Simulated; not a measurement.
# Counting the atoms in a cell of CaGa₄

CaGa₄ in the tetragonal space group I4/mmm, with a = 4.304 Å and c = 10.586 Å. Cell and atoms were relaxed with PBEsol.

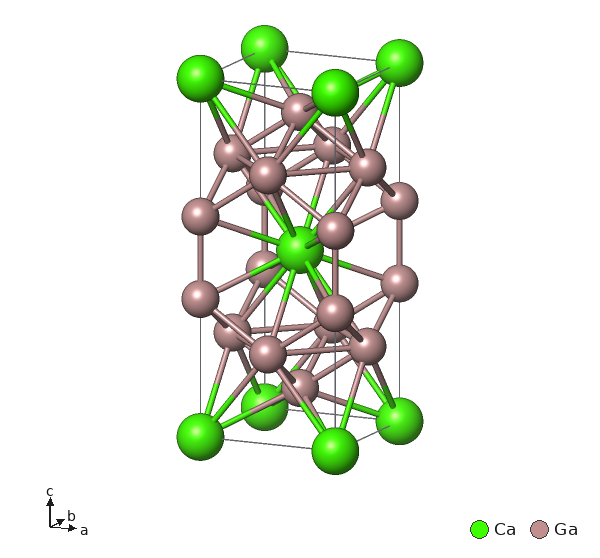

The picture shows more atoms than one cell owns: a corner is shared by eight cells, an edge by four and a face by two. That gives:

```
element        place  drawn  share of each  atoms
     Ca  at a corner      8            1/8      1
     Ca       inside      1              1      1
     Ga   on an edge      8            1/4      2
     Ga    on a face      8            1/2      4
     Ga       inside      2              1      2
```

So the cell holds 2 Ca and 8 Ga, which is two formula units of CaGa₄.

Its volume is 196.05 Å³ and the atoms in it weigh 637.94 u, so the density is 637.94 × 1.6605 / 196.05 = 5.40 g/cm³.

The run says nothing on whether this crystal structure is the stable one.

Cost of the run (cell relaxation, PBEsol, CaGa4, 5 atoms, k-mesh 13×13×13, cutoff 420 eV): 2 min of wall time on 4 threads of Arm Neoverse N1, shared host.
